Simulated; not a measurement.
# Atoms in LiPt

LiPt, hexagonal, space group P6̄m2 (No. 187), with a = 2.722 Å and c = 4.194 Å. Cell and atoms were relaxed with PBEsol.

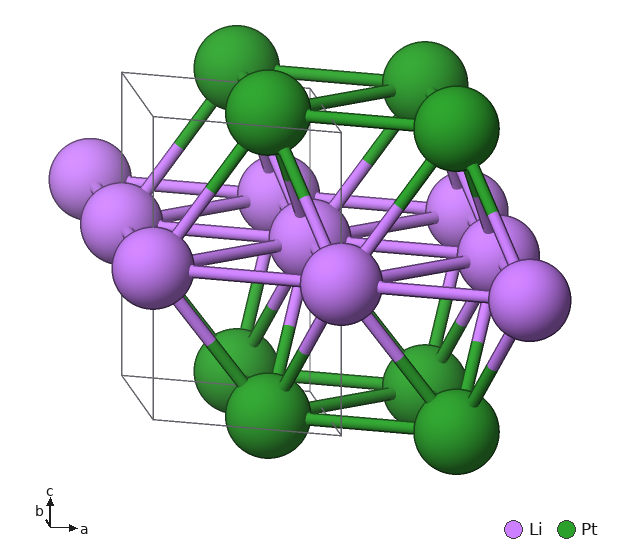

The frame is the conventional cell.

Around each Li lie six Pt and six Li, at the corners of an anticuboctahedron, 2.62–2.72 Å away. Around each Pt lie six Li and six Pt, at the corners of an anticuboctahedron, 2.62–2.72 Å away.

With 1 formula unit in a cell of 26.9 Å³ the density is 12.46 g/cm³. Whether LiPt takes this structure at room conditions isn't tested here.

Run time: 38 s on 1 thread of Arm Neoverse N1, shared host (cell relaxation, PBEsol, LiPt, 2 atoms, k-mesh 16×16×9, cutoff 420 eV).
